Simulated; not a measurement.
# Zr2AlC: decay constant κ against energy, fitted and tested on a withheld row

System: Zr2AlC, 2 C, 4 Zr and 2 Al in the cell, space group P6_3/mmc. Built on the (0 0 1) plane. Cell as run: a = 3.319, b = 3.319, c = 14.582 Å, angles 90.0, 90.0, 120.0°, 8 atoms. From the study “Zr2AlC (P6_3/mmc) as a conductor: channels at the Fermi level”.

Method: plane-wave DFT, PBE, PAW files; ballistic transport by layer matching (Landauer), zero bias. Settings shared by all rows: cutoff 420 eV, 14×14×3 k-mesh, smearing width 0.1 eV, plane (0, 0, 1) Miller indices of the conventional cell, current along its normal, least span asked of the mesh across the current 70 Å. The cell is a database's computed structure, not relaxed again here; the phase may never have been made.

Slowest decaying state at some of the energies solved, at one transverse wavevector; energies from the Fermi level. k parallel (0, 0); listed up to 1.235899 Å⁻¹.

The table, with one value held back:

| energy (eV) | decay constant κ (Å⁻¹) |
| --- | --- |
| -0.27 | ? |
| -0.198 | 0.13775 |
| -0.162 | 0.13666 |
| -0.09 | 0.13295 |
| -0.018 | 0.12699 |
| 0.018 | 0.12301 |
| 0.09 | 0.11259 |
| 0.162 | 0.09771 |
| 0.198 | 0.08780 |
| 0.27 | 0.05853 |

Fit the rows given and predict the decay constant κ at energy = -0.27 eV.

**Law.** In the two-band (Franz) model the evanescent state joins a valence and a conduction edge, with κ² ∝ (E − E_v)(E_c − E), a parabola in energy. In symbols, κ² = c0 + c1 E + c2 E², with decay constant κ in Å⁻¹.

**Fit.** Least squares on 9 rows gives c0 = 0.0156922, c1 = -0.0284537 and c2 = -0.061534.

| energy (eV) | κ² | computed | fit | computed − fit |
| --- | --- | --- | --- | --- |
| -0.198 | 0.01898 | 0.13775 | 0.137527 | 0.000223 |
| -0.162 | 0.01868 | 0.13666 | 0.136700 | -0.000040 |
| -0.09 | 0.01768 | 0.13295 | 0.133246 | -0.000296 |
| -0.018 | 0.01613 | 0.12699 | 0.127218 | -0.000228 |
| 0.018 | 0.01513 | 0.12301 | 0.123126 | -0.000116 |
| 0.09 | 0.01268 | 0.11259 | 0.112396 | 0.000194 |
| 0.162 | 0.00955 | 0.09771 | 0.097303 | 0.000407 |
| 0.198 | 0.00771 | 0.08780 | 0.087441 | 0.000359 |
| 0.27 | 0.00343 | 0.05853 | 0.059362 | -0.000832 |

The parabola vanishes at -0.787 and 0.324 eV, the two band edges that this loop joins in the model, and peaks at -0.231 eV with κ = 0.138 Å⁻¹.

**Prediction.** At energy = -0.27 eV, the fit gives κ² = 0.01889, so the law predicts 0.137437 Å⁻¹. The computed value is 0.13855 Å⁻¹, 0.001113 above the prediction (0.8 % of it). The row lies beyond the fitted rows, so this is an extrapolation.

So the prediction fails: the law follows the fitted rows but not this one.

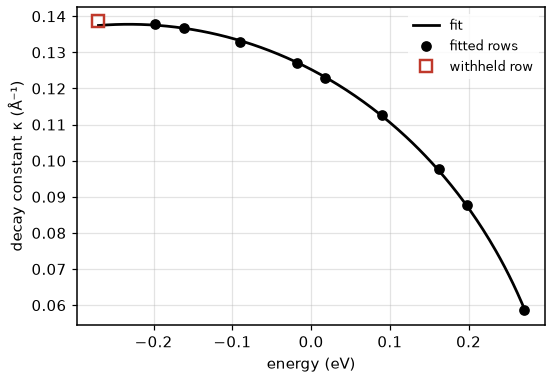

The rows, the fitted law and the withheld row.

Cost of the run (SCF and transmission, PBE, Zr2AlC, 8 atoms, k-mesh 14×14×3, cutoff 420 eV): 4.4 min of wall time on 2 threads of Arm Neoverse V2, shared host.

[Hosts, paths, dates, database ids (printed as entryN), source tags and the programs' standing remarks are cut or masked in the printed files.]
